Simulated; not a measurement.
## Single-point calculation of Si (part 1 of 3)

- system: Si (slab, 24 atoms in the cell)
- method: DFT PBEsol, scalar-relativistic, plane waves, PAW, spin-polarised

The structure derives from a Materials Project entry. It belongs to a series of runs on one base structure; here: the slab alone at its places under the adsorbate. Figures and captions count atoms from 1; the log counts them from 0 in places.

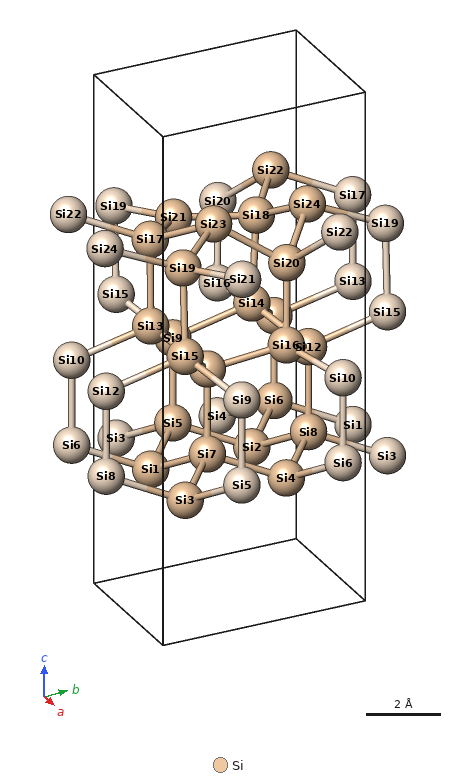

**Figure 1.** The structure as given in the input (ball-and-stick view of the cell of the calculation, with the vacuum cut short, seen slightly off an axis; neighbours outside the cell are drawn fainter; atoms are numbered from 1 in the order of the input). An atom can appear more than once, as a periodic image. Near neighbours in the periodic cell (some may lie outside the picture): Si has 3 Si at 2.32 to 2.38 Å; Si has 4 Si at 2.28 to 2.44 Å.

## Input
```yaml
crystal:
  lattice:
    - [7.66263492, 0.0, 0.0]
    - [-3.83131746, 6.6360365, 0.0]
    - [0.0, 0.0, 29.2106528176]
  atoms:
    - { symbol: Si, position: [0.3333333325, 0.1666666675, 0.3423408598], spin: -0.16 }
    - { symbol: Si, position: [0.3333333325, 0.6666666675, 0.3423408598], spin: -0.16 }
    - { symbol: Si, position: [0.8333333325, 0.1666666675, 0.3423408598], spin: -0.16 }
    - { symbol: Si, position: [0.8333333325, 0.6666666675, 0.3423408598], spin: -0.14 }
    - { symbol: Si, position: [0.1666666675, 0.3333333325, 0.36966071] }
    - { symbol: Si, position: [0.1666666675, 0.8333333325, 0.36966071] }
    - { symbol: Si, position: [0.6666666675, 0.3333333325, 0.36966071] }
    - { symbol: Si, position: [0.6666666675, 0.8333333325, 0.36966071] }
    - { symbol: Si, position: [0.1666666675, 0.3333333325, 0.4507366211] }
    - { symbol: Si, position: [0.1666666675, 0.8333333325, 0.4507366211] }
    - { symbol: Si, position: [0.6666666675, 0.3333333325, 0.4507366211] }
    - { symbol: Si, position: [0.6666666675, 0.8333333325, 0.4507366211] }
    - { symbol: Si, position: [0.3333724236, 0.1666275764, 0.4791895931] }
    - { symbol: Si, position: [0.3332395518, 0.6670542529, 0.4797587832] }
    - { symbol: Si, position: [0.8329457471, 0.1667604482, 0.4797587832] }
    - { symbol: Si, position: [0.8335043295, 0.6664956705, 0.4694554776] }
    - { symbol: Si, position: [0.3362937703, 0.1637062296, 0.5621573416] }
    - { symbol: Si, position: [0.3368730863, 0.6874970313, 0.563070369] }
    - { symbol: Si, position: [0.8125029687, 0.1631269137, 0.563070369] }
    - { symbol: Si, position: [0.8292319788, 0.6707680212, 0.5475156628] }
    - { symbol: Si, position: [0.1614769588, 0.3385230413, 0.5654972943] }
    - { symbol: Si, position: [0.1381507361, 0.8272171708, 0.5884932118] }
    - { symbol: Si, position: [0.6727828292, 0.3618492639, 0.5884932118] }
    - { symbol: Si, position: [0.6755709182, 0.8244290818, 0.5879672693] }
basis:
  ecutwfc: 420.0
  fft_grid_basis: typed
kpoints:
  mp_grid: { grid: [6, 6, 1] }
hamiltonian:
  xc: pbesol
  pseudopotentials: { kind: paw }
scf:
  occupations: { method: gaussian, width: 0.1 }
output:
  forces: true
  eigenvalues: true
  populations: true
  write_density: true
  volumetric_format: npy
efield:
  axis: 3
  dipole_correction: true
  ramp_width: 0.04
magnetization:
  spin_polarized: true
```

Launch command:
```bash
dft run input.yaml --threads 4 --pin off --max-ram 8847MiB --backend cpu --events-out ev --progress --plain --runs-dir out
```

## Log
```
Engine: dft, x86_64-unknown-linux-gnu
Pseudopotentials: kind: paw
Pseudopotential: Si, paw, valence charge 4, recommended cutoff 420 eV (normal), Si.paw
Functional definition: PBEsol
  exchange = pbesol_x
  correlation = pbesol_c
Crystal: 24 atoms, lattice volume = 1485.348 Å³
Basis set: ecut = 420 eV, 29023 PW (Γ), exchange–correlation on 108×108×400 points (8 copies of the dense FFT grid, shifted against one another)
Bands: 73, of which v1, the nominal top of the filled ones, is band 48 counted from 1 (47 counted from 0)
Symmetry: 2 space group operations
k-points: 13 of 36 (time reversal used)
Non-local potential: Si, projectors of the file, l = 0: 2, l = 1: 2, l = 2: 2
PAW form: soft (Blöchl's): semilocal exchange-correlation on the pseudo side does not see the compensation charge
PAW frozen core: Si, regenerated for the run's functional, and the local potential with it (the file was generated under x = pbe(κ = 0.804, μ = 0.2195149727645171), c = pbe(β = 0.06672455060314922))
PAW one-centre angular grid: Si, 110 points (default); XC on 64 Gauss nodes
Initial density: superposition of atomic densities (neutral atoms: chi_scale 0, normalization atom)
Starting moments: Σ|m| = 0.62 μB on 4 of 24 sites
Initial wavefunctions: pseudopotential atomic-orbital guess
Functional: x = pbesol(κ = 0.804, μ = 0.12345679012345678), c = pbesol(β = 0.046)
```

The PBEsol single point behind this (24 atoms in its input) took 3.6 min of wall time on 4 threads of Intel Xeon Platinum 8259CL (Skylake/Cascade Lake), with a peak memory of 3.8 GiB. The host was shared, so the time is rough. The program was a development build.
